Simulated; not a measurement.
**Optical response of CdI2**

What colour and refractive index does CdI2 have at this level of theory? The cell comes from an older database entry, whose edges can differ from later determinations, mostly by under a per cent.

Program: an electronic-structure code. Level of theory: DFT, PBE, plane-wave PAW, default files, scalar-relativistic, independent-particle optical response without local fields. Results are calculated unless marked as measured.

## (1) Starting point

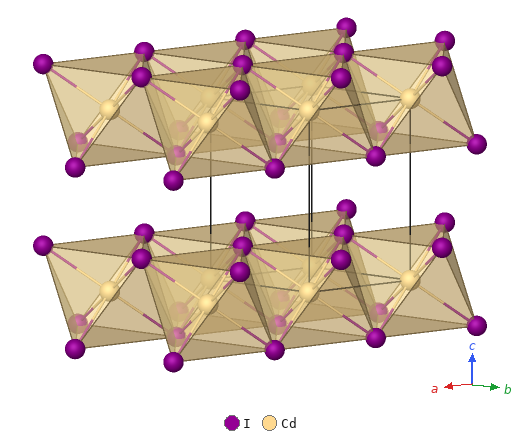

The starting structure, seen from a free direction (iodine purple, cadmium orange). 2×1×1 cells are drawn. Some periodic images of atoms are drawn too.

## (2) Ground state and bands

First the ground state: is it a metal or has it a gap?

This step: DFT, PBE, plane-wave PAW, default files, scalar-relativistic, ground state.

input.yaml

```yaml
crystal:
  lattice:
    - [4.244, 0.0, 0.0]
    - [-2.122, 3.6754118137, 0.0]
    - [0.0, 0.0, 6.859]
  atoms:
    - { symbol: I, position: [0.6666666667, 0.3333333333, 0.7508] }
    - { symbol: I, position: [0.3333333333, 0.6666666667, 0.2492] }
    - { symbol: Cd, position: [0.0, 0.0, 0.0] }
kpoints:
  mp_grid: { grid: [6, 6, 4] }
  band_path:
    path:
      - [[0.0, 0.0, 0.0], [0.5, 0.0, 0.0], [0.33333333, 0.33333333, 0.0], [0.0, 0.0, 0.0], [0.0, 0.0, 0.5], [0.5, 0.0, 0.5], [0.33333333, 0.33333333, 0.5], [0.0, 0.0, 0.5]]
      - [[0.5, 0.0, 0.5], [0.5, 0.0, 0.0]]
      - [[0.33333333, 0.33333333, 0.0], [0.33333333, 0.33333333, 0.5]]
    npoints: 6
scf:
  occupations: { method: fermi_dirac, width: 0.05 }
  n_extra_bands: 7
hamiltonian:
  xc: pbe
  pseudopotentials: { kind: paw }
output:
  forces: true
  stress: true
  populations: true
  write_bands: true
  write_density: true
  write_potential: true
  elf: true
  volumetric_format: npy
```

Launch:

```sh
> dft run input.yaml --threads 4 --pin off --max-ram 8192MiB --backend cpu --events-out ev --progress --plain --runs-dir out
```

Numbers of over 12 decimals in the logs are rounded to 6 here.

The program printed:

```text
scf.n_extra_bands = 7 over 27 filled bands (N_el = 54.0): the run solves 34 bands
Engine: dft, aarch64-unknown-linux-gnu
Pseudopotentials: kind: paw
Pseudopotential: I, paw, valence charge 17, recommended cutoff 420 eV (normal), I.paw
Pseudopotential: Cd, paw, valence charge 20, recommended cutoff 420 eV (normal), Cd.paw
Functional definition: PBE
  parameter kappa = 0.804
  parameter beta = 0.066725
  exchange = pbe_x(kappa = kappa, mu = beta*pi^2/3)
  correlation = pbe_c(beta = beta)
Crystal: 3 atoms, lattice volume = 106.990 Å³
Basis set: ecut = 420 eV, 2081 PW (Γ), exchange–correlation on 60×60×96 points (8 copies of the dense FFT grid, shifted against one another)
Bands: 34, of which v1, the nominal top of the filled ones, is band 27 counted from 1 (26 counted from 0)
Symmetry: 12 space group operations
Space group: P-3m1 (ITA 164), of the structure as read, at distance tolerance 4.7e-5 Å
k-points: 24 of 144
Non-local potential: I, projectors of the file, l = 0: 2, l = 1: 2, l = 2: 2, l = 3: 2
Non-local potential: Cd, projectors of the file, l = 0: 3, l = 1: 2, l = 2: 2, l = 3: 1
PAW form: soft (Blöchl's): semilocal exchange-correlation on the pseudo side does not see the compensation charge
PAW one-centre angular grid: I, 590 points (default); XC on 64 Gauss nodes
PAW one-centre angular grid: Cd, 590 points (default); XC on 64 Gauss nodes
Initial density: superposition of atomic densities (neutral atoms: chi_scale 0, normalization atom), corrected by the library's trained network
Initial wavefunctions: pseudopotential atomic-orbital guess
Functional: x = pbe(κ = 0.804, μ = 0.219515), c = pbe(β = 0.066725)
SCF iter   1: F=—  HF=-23281.987749 eV  |F-HF|=—  |Δ(HF+E_count)|=         —  Δρ=5.93e-4  dr2=3.65e-4  ethr=1.77e-3  ⟨swp⟩=7.8  Hψ=3874  notcnv=0  defer=15
preconditioner: auto → Resta (q_TF=auto, 2.434 Å⁻¹)  ε∞=3.3  [insulator: Δε(μ)=2.397 eV  Ē_g=12.039 eV  σ=0.050 eV  W_gap=1.00  n_scr=22 (ndim 8)  ℏωp=18.3 eV  f_vac=0.132  D(μ)=0.00/eV (n_scr^D=0)  ε∞_Penn≈3.3]
SCF iter   2: F=—  HF=-23281.987985 eV  |F-HF|=—  |Δ(HF+E_count)|=   2.35e-4  Δρ=3.94e-4  dr2=3.70e-4  ethr=6.76e-7  ⟨swp⟩=3.0  Hψ=1846  notcnv=0  defer=29
SCF iter   3: F=—  HF=-23281.988043 eV  |F-HF|=—  |Δ(HF+E_count)|=   5.83e-5  Δρ=1.70e-4  dr2=2.60e-5  ethr=6.76e-7  ⟨swp⟩=2.0  Hψ=912  notcnv=0  defer=29
SCF iter   4: F=—  HF=-23281.988063 eV  |F-HF|=—  |Δ(HF+E_count)|=   2.00e-5  Δρ=5.81e-5  dr2=5.07e-6  ethr=4.81e-8  ⟨swp⟩=2.0  Hψ=1317  notcnv=0  defer=29
SCF iter   5: F=—  HF=-23281.988072 eV  |F-HF|=—  |Δ(HF+E_count)|=   9.23e-6  Δρ=2.15e-5  dr2=1.23e-6  ethr=9.40e-9  ⟨swp⟩=3.0  Hψ=1584  notcnv=0  defer=29
SCF iter   6: F=—  HF=-23281.988073 eV  |F-HF|=—  |Δ(HF+E_count)|=   9.81e-7  Δρ=1.30e-5  dr2=2.74e-7  ethr=2.28e-9  ⟨swp⟩=2.4  Hψ=1068  notcnv=0  defer=29
SCF iter   7: F=-23281.988073 eV  HF=-23281.988073 eV  |F-HF|=4.96e-8  |Δ(HF+E_count)|=   6.83e-8  Δρ=5.14e-6  dr2=8.11e-8  ethr=1.85e-10  ⟨swp⟩=15.1  Hψ=5750  notcnv=0
SCF 1 converged in 7 iterations: F = -23281.988073 eV  dr2 = 8.11e-8
  greatest PAW one-centre occupation: 1.000 electrons in one spin orbital (limit 2), on the Cd atom at site 2 (counted from 0), in its partial waves of l = 0
NSCF: frozen V_eff on 57 k-points
SCF converged after 7 iterations
Free energy (F): -23281.988073 eV
Harris-Foulkes:  -23281.988073 eV  (|F-HF|=4.96e-8)
Internal energy: -23281.988073 eV  (E = F + TS)
E sigma→0 (E₀):  -23281.988073 eV
Fermi energy:    7.461982 eV
--- Per-component energies (eV) ---
  E_band       = -1256.916533
  E_kinetic    = 882.395907
  E_local      = -8376.977731  (includes V_loc(G=0)·N_el)
  E_nonlocal   = -147.312682
  E_hartree    = 4118.673371
  E_xc         = -432.299072
  E_vxc        = -478.048349  (∫ρ·V_xc dr)
  E_paw        = -13716.484269  (= ΣΔE_a)
  E_vpaw       = -1374.325946  (= ΣTr[D̂ρ^β])
  E_aug_tail   = 0.000027  (compensation charges beyond the density's cutoff)
  E_ewald      = -5609.983623
  E_smearing   = -0.000000  (= −TS)
  E_closure    = 0.000000  (closes the sum)
  Σ components = -23281.988073   (vs F -23281.988073, Δ=0.00e0)
--- Forces (eV/Å), atoms counted from 1 ---
  atom   1  I     -0.00000000    -0.00000000    -0.12196953
  atom   2  I      0.00000000     0.00000000     0.12196953
  atom   3  Cd     0.00000000    -0.00000000     0.00000000
  max |Σ_I F_I| component: 2.31e-18 eV/Å
--- Stress (GPa, compression-positive) ---
        1.860298       0.000000       0.000000
       -0.000000       1.860298       0.000000
        0.000000       0.000000       1.871356
  P = ⅓ Tr σ = 1.8640 GPa (18.640 kbar)
--- Band table (eV; the first three rows and the last of 24) ---
  k-point 0: bands = [... 23 lower, 5.9266, 6.0820, 6.0820, 6.1020, 8.7331, 10.7001, 12.5852, 12.5852, ... 3 higher]
  k-point 1: bands = [... 23 lower, 5.8503, 5.8503, 6.1699, 6.1699, 9.3352, 10.7361, 12.4776, 12.4776, ... 3 higher]
  k-point 2: bands = [... 23 lower, 5.8032, 5.8032, 6.2287, 6.2287, 9.8593, 10.7469, 12.3793, 12.3793, ... 3 higher]
  k-point 23: bands = [... 23 lower, 3.5779, 3.9497, 5.9733, 5.9733, 9.7180, 11.7865, 11.7865, 13.3421, ... 3 higher]
--- Löwdin populations: 3 sites ---
  site symbol       q [e]
     0      I     17.4695
     1      I     17.4695
     2     Cd     18.8196
  spilling = 0.004472 (of n_electrons = 54.000000)
```

Run time: 5.6 s. Hardware: 4 threads of Arm Neoverse V1, shared host; peak memory 0.44 GiB.

Reading the cycles: dr2 is the Hartree energy of the density residual (eV), the measure of convergence; HF is the Harris–Foulkes estimate of the energy, which meets the free energy F at convergence.

Numbers from this step:

| Property | Result |
| --- | --- |
| free energy | -23281.9881 eV |
| Fermi energy | 7.462 eV |
| gap by band count | 2.400 eV |
| electrons | 54 |
| symmetry operations | 12 |
| pressure | 1.864 GPa |
| gap on the k-mesh | 2.400 eV |
| volume | 107.0 Å³ |
| gap on the path | 2.398 eV |
| least direct gap on the path | 2.631 eV |

There is a gap, 2.40 eV on the path, so no carriers' term is needed. The cell is left with a pressure of 1.9 GPa and forces up to 0.12 eV/Å, as it stands unrelaxed at this level.

The electronic bands at the labelled points (eV, zero at the Fermi level; v1 is the highest filled band, c1 the lowest empty one):

```csv
point,v4,v3,v2,v1,c1,c2,c3,c4
Γ,-1.53,-1.38,-1.38,-1.36,1.27,3.24,5.12,5.12
M,-3.21,-2.75,-1.93,-1.35,1.45,3.79,4.73,5.30
K,-3.40,-3.16,-2.31,-2.31,1.48,5.82,5.82,6.21
Γ,-1.53,-1.38,-1.38,-1.36,1.27,3.24,5.12,5.12
A,-1.66,-1.66,-1.23,-1.23,2.40,3.29,4.92,4.92
L,-2.55,-2.44,-1.72,-1.67,1.17,3.72,4.62,5.42
H,-3.88,-3.51,-1.49,-1.49,2.26,4.33,4.33,5.88
A,-1.66,-1.66,-1.23,-1.23,2.40,3.29,4.92,4.92
jump to L,-2.55,-2.44,-1.72,-1.67,1.17,3.72,4.62,5.42
M,-3.21,-2.75,-1.93,-1.35,1.45,3.79,4.73,5.30
jump to K,-3.40,-3.16,-2.31,-2.31,1.48,5.82,5.82,6.21
H,-3.88,-3.51,-1.49,-1.49,2.26,4.33,4.33,5.88
```

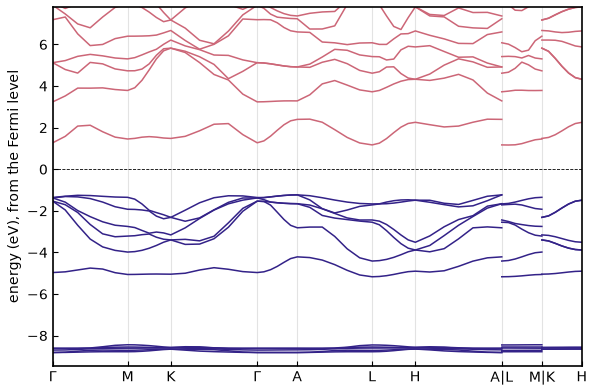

Electronic bands along the path; lines of filled and empty bands in two colours.

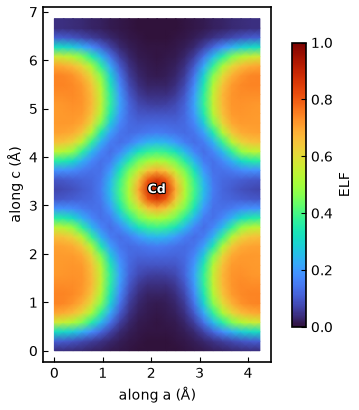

ELF in the ac plane at fractional y = 0.000, with atoms of Cd within 0.2 Å of it. It is the smooth field of the valence electrons, not physical close to the nuclei. The map starts off the cell's origin, so that atoms lie inside it.

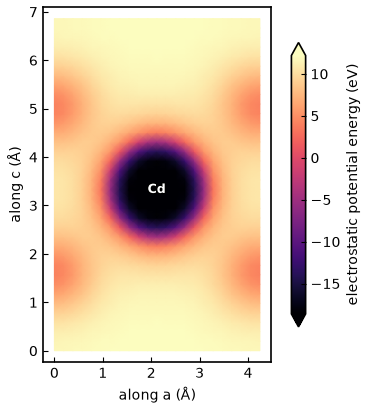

Electrostatic potential energy in the ac plane at fractional y = 0.000, with atoms of Cd within 0.2 Å of it. With pseudopotentials it is smooth inside the atoms' cores, unlike the true potential. The map starts off the cell's origin, so that atoms lie inside it.

## (3) Spectrum

The spectrum is a sum over vertical transitions between filled and empty bands at the fixed density, so many empty bands are needed.

This step: DFT, PBE, plane-wave PAW, default files, scalar-relativistic, independent-particle optical response without local fields.

input.yaml, the sections that differ from step 2:

```yaml
kpoints:
  mp_grid: { grid: [6, 6, 4] }
scf:
  occupations: { method: fixed }
output:
  optics:
    e_range: [0, 20]
    de: 0.05
    sigma: 0.1
    nscf_kmesh: { grid: [9, 9, 4] }
    bands: { spectra_wanted_up_to: 20 }
# crystal, hamiltonian: as in step 2
```

The program printed:

```text
[...]
Crystal: 3 atoms, lattice volume = 106.990 Å³
Basis set: ecut = 420 eV, 2081 PW (Γ)
Bands: 33, of which v1, the nominal top of the filled ones, is band 27 counted from 1 (26 counted from 0)
Symmetry: 12 space group operations
[...]
k-points: 24 of 144
[...]
SCF iter   1: F=—  HF=-23281.987724 eV  |F-HF|=—  |Δ(HF+E_count)|=         —  Δρ=5.91e-4  dr2=3.71e-4  ethr=1.77e-3  ⟨swp⟩=5.2  Hψ=2790  notcnv=0  defer=86
[...]
SCF iter  10: F=-23281.988080 eV  HF=-23281.988080 eV  |F-HF|=1.46e-11  |Δ(HF+E_count)|=  1.09e-11  Δρ=7.27e-8  dr2=4.41e-12  ethr=1.00e-12  ⟨swp⟩=10.8  Hψ=4435  notcnv=0
SCF 1 converged in 10 iterations: F = -23281.988080 eV  dr2 = 4.41e-12
[...]
NSCF: frozen V_eff on 43 k-points
[...]
output.optics: what the bands over the 76 summed would add to eps1, eps2 and the energy-loss function is held between a lower and an upper bound (7 Lanczos steps). eps1, eps2 and their loss function (loss_summed_bands) are given on every row as the summed bands alone make them. Along an axis, on a row where the two bounds hold the loss function to about 1 % of the greater of itself and 0.5 % of |1/eps|, its cell (loss_completed) is given, with the completed eps1 and eps2 that it is formed of (a cell that is left empty reads nan in the table and null in the record). The two bounds hold it so along every axis on all 401 rows up to 20.000 eV. [rest of the remark cut]
SCF converged after 10 iterations
Free energy (F): -23281.988080 eV
[...]
Internal energy: -23281.988080 eV  (E = F + TS)
E sigma→0 (E₀):  -23281.988080 eV
Fermi energy:    6.230244 eV
[...]
--- Band table (eV; the first three rows and the last of 24) ---
  k-point 0: bands = [... 23 lower, 5.9267, 6.0821, 6.0821, 6.1021, 8.7331, 10.7001, 12.5852, 12.5852, ... 2 higher]
  k-point 1: bands = [... 23 lower, 5.8504, 5.8504, 6.1700, 6.1700, 9.3352, 10.7361, 12.4776, 12.4776, ... 2 higher]
  k-point 2: bands = [... 23 lower, 5.8033, 5.8033, 6.2288, 6.2288, 9.8592, 10.7469, 12.3793, 12.3793, ... 2 higher]
  k-point 23: bands = [... 23 lower, 3.5780, 3.9497, 5.9734, 5.9734, 9.7180, 11.7865, 11.7865, 13.3422, ... 2 higher]
```

Elapsed: 88 s, on 4 threads; peak memory 1.4 GiB.

Numbers from this step:

```
electronic dielectric constant ε∞, mean over x, y and z (by symmetry where fewer were run)                                                          : 6.034
absorption onset, first axis (α over 10⁴ cm⁻¹, or the direct gap if that lies higher)                                                               : 2.669 eV
main peak of Im epsilon, first axis                                                                                                                 : 5.391 eV
centre of weight of the strongest loss peak in the window                                                                                           : 16.41 eV
photocurrent from vertical transitions in a film 500 nm thick on a perfect mirror (two passes), AM1.5G, no front reflection, all carriers collected : 4.310 mA/cm²
least direct gap on the mesh                                                                                                                        : 2.631 eV
bands summed                                                                                                                                        : 76
spectra valid up to                                                                                                                                 : 28.37 eV
program's estimate of the k-sum error in Im epsilon                                                                                                 : 0.06 %
electrons in the f-sum                                                                                                                              : 33.50
```

The Im ε has structure finer than the step of the table below, so its rows give means over 2 eV, whole bins alone (the curve runs from 0 to 20 eV). Peaks (eV: height): E ∥ x or y 4.0: 10.2, 5.4: 10.5, 6.5: 7.41, 8.1: 6.40; E ∥ z 3.5: 5.53, 4.5: 5.25, 5.7: 11.8, 6.8: 9.72, 8.1: 4.86.

The Im ε by photon energy; means over each step:

| photon energy (eV) | E ∥ x or y | E ∥ z |
| --- | --- | --- |
| 2 | 0.160 | 0.325 |
| 4 | 5.97 | 4.56 |
| 6 | 7.56 | 8.36 |
| 8 | 4.58 | 4.58 |
| 10 | 2.20 | 2.13 |
| 12 | 1.16 | 1.19 |
| 14 | 0.948 | 0.949 |
| 16 | 0.495 | 0.493 |
| 18 | 0.447 | 0.436 |

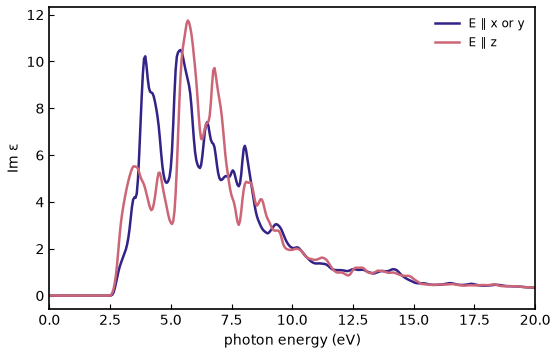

Im ε against photon energy.

Table of Re ε by photon energy:

```
photon energy (eV)  E ∥ x or y    E ∥ z
                 0        6.09     5.92
                 1        6.30     6.12
                 2        7.11     6.97
                 3        9.77     9.88
                 4        7.06     5.47
                 5        7.12     6.81
                 6      -0.176    0.723
                 7      -0.372    -1.69
                 8     -0.0285    0.258
                 9       -1.06    -1.71
                10       -1.11   -0.964
                11      -0.696   -0.603
                12      -0.305   -0.398
                13      -0.166   -0.227
                14    -0.00270  -0.0732
                15      -0.138   -0.191
                16       0.213    0.194
                17       0.322    0.304
                18       0.403    0.418
                19       0.425    0.454
                20       0.476    0.535
```

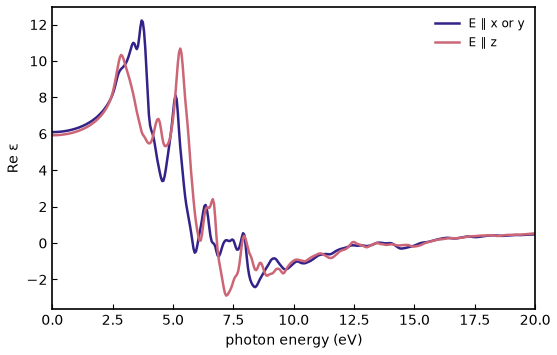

Re ε, plotted against photon energy.

The reflectivity at normal incidence has structure finer than the step of the table below, so its rows give means over 1 eV, whole bins alone (the curve runs from 0 to 20 eV). Peaks (eV: height): E ∥ x or y 3.9: 37.0, 5.8: 39.5, 6.8: 36.6, 8.4: 45.4, 9.7: 39.2, 14.7: 26.8; E ∥ z 3.0: 28.6, 5.9: 40.7, 7.2: 47.2, 9.6: 42.6, 11.6: 36.2, 13.1: 22.8, 15.2: 25.4.

Table of reflectivity at normal incidence by photon energy; means over each step:

| photon energy (eV) | E ∥ x or y (%) | E ∥ z (%) |
| --- | --- | --- |
| 1 | 18.6 | 18.1 |
| 2 | 20.8 | 20.5 |
| 3 | 27.2 | 27.5 |
| 4 | 33.8 | 24.6 |
| 5 | 30.5 | 27.0 |
| 6 | 34.6 | 37.2 |
| 7 | 33.2 | 42.0 |
| 8 | 36.9 | 34.2 |
| 9 | 36.6 | 38.7 |
| 10 | 37.0 | 36.5 |
| 11 | 33.4 | 31.6 |
| 12 | 25.3 | 28.1 |
| 13 | 19.9 | 19.5 |
| 14 | 19.4 | 19.5 |
| 15 | 23.4 | 22.6 |
| 16 | 12.1 | 12.9 |
| 17 | 8.47 | 8.29 |
| 18 | 6.46 | 5.99 |
| 19 | 5.52 | 5.05 |

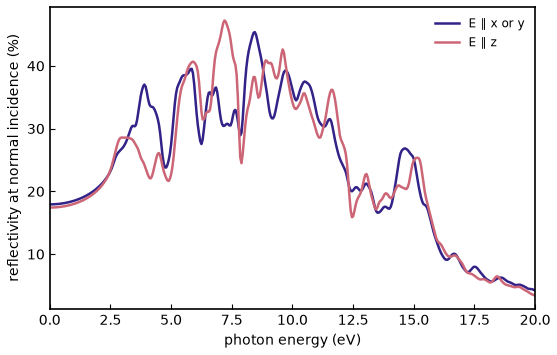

Reflectivity at normal incidence against photon energy.

The refractive index n and extinction k by photon energy:

| photon energy (eV) | n, E ∥ x or y | k, E ∥ x or y | n, E ∥ z | k, E ∥ z |
| --- | --- | --- | --- | --- |
| 0 | 2.47 | 0 | 2.43 | 0 |
| 2 | 2.67 | 0 | 2.64 | 0 |
| 4 | 3.10 | 1.59 | 2.50 | 0.872 |
| 6 | 1.73 | 1.78 | 2.29 | 2.13 |
| 8 | 1.77 | 1.77 | 1.55 | 1.46 |
| 10 | 0.778 | 1.31 | 0.780 | 1.25 |
| 12 | 0.641 | 0.846 | 0.579 | 0.856 |
| 14 | 0.729 | 0.731 | 0.671 | 0.724 |
| 16 | 0.600 | 0.384 | 0.595 | 0.399 |
| 18 | 0.704 | 0.303 | 0.717 | 0.310 |
| 20 | 0.727 | 0.230 | 0.767 | 0.230 |

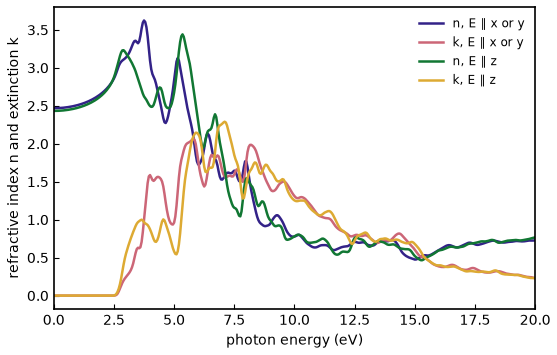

Refractive index n and extinction k, plotted against photon energy.

The loss function −Im 1/ε at q → 0 has structure finer than the step of the table below, so its rows give means over 2 eV, whole bins alone (the curve runs from 0 to 20 eV). Peaks (eV: height): E ∥ x or y 15.7: 2.03; E ∥ z 12.3: 1.13, 15.6: 2.08.

Loss function −Im 1/ε at q → 0 against energy loss; means over each step:

```csv
energy loss (eV),E ∥ x or y,E ∥ z
2,0.00173,0.00303
4,0.0632,0.0719
6,0.127,0.0912
8,0.206,0.206
10,0.377,0.385
12,0.791,0.771
14,1.05,1.05
16,1.74,1.76
18,1.29,1.24
```

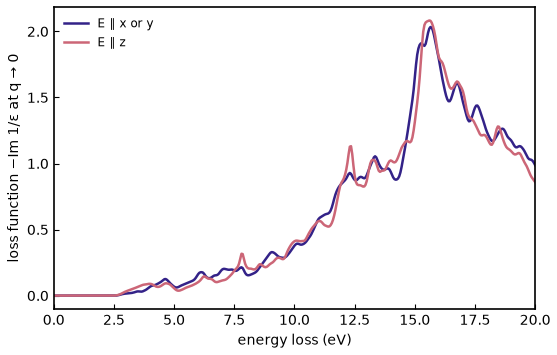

Loss function −Im 1/ε at q → 0, plotted against energy loss.

Optical constants at common wavelengths, from n + ik = √ε:

| wavelength (nm) | n xy | k xy | R (%) xy | 1/α xy | n z | k z | R (%) z | 1/α z |
| --- | --- | --- | --- | --- | --- | --- | --- | --- |
| 800 | 2.58 | 0.000 | 19.4 | over 1 mm | 2.54 | 0.000 | 18.9 | over 1 mm |
| 532 | 2.77 | 0.000 | 22.1 | over 1 mm | 2.76 | 0.000 | 22.0 | over 1 mm |
| 450 | 3.06 | 0.098 | 25.8 | 365 nm | 3.16 | 0.158 | 27.1 | 227 nm |
| 365 | 3.36 | 0.557 | 30.4 | 52 nm | 2.96 | 0.914 | 28.3 | 32 nm |
| 308 | 3.04 | 1.572 | 35.3 | 16 nm | 2.49 | 0.852 | 22.8 | 29 nm |
| 248 | 2.84 | 0.961 | 27.4 | 21 nm | 2.67 | 0.582 | 22.7 | 34 nm |
| 193 | 2.12 | 1.683 | 32.5 | 9.1 nm | 2.17 | 1.662 | 32.2 | 9.2 nm |

Rows near the edge hang on the gap, which this functional as a rule makes too small, and phonon-assisted absorption is left out.

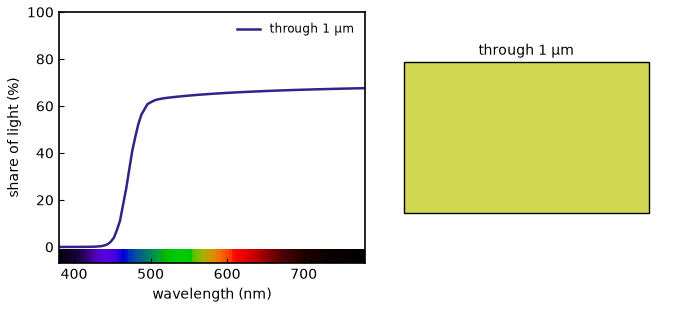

Light through 1 µm across the visible range, with the colour that it makes of daylight (sRGB).

A film 1 µm thick would pass 63 % of daylight and look yellow-green in transmission (x = 0.394, y = 0.475). A larger true gap would move the edge to shorter wavelengths and change the colour.

At 1064 nm the birefringence n(z) − n(x) is -0.035: the crystal is uniaxial negative at this level.

The f-sum over the summed bands holds 33.5 of the cell's 54 electrons outside the frozen cores, 32 of which lie in bands more than 12 eV below the Fermi level, whose transitions come at higher energies. Up to 20 eV the strength has a mean oscillator energy of 6.7 eV, close to the main peak.

(Part 1 of 2 ends here.)

[Logs are printed without paths, hosts, clocks, repeated set-up lines and the standing remarks that a program may print on its own settings, such as how far it seeks lower states.]

[Hosts, paths, dates, database ids (printed as entryN), source tags and the programs' standing remarks are cut or masked in the printed files.]
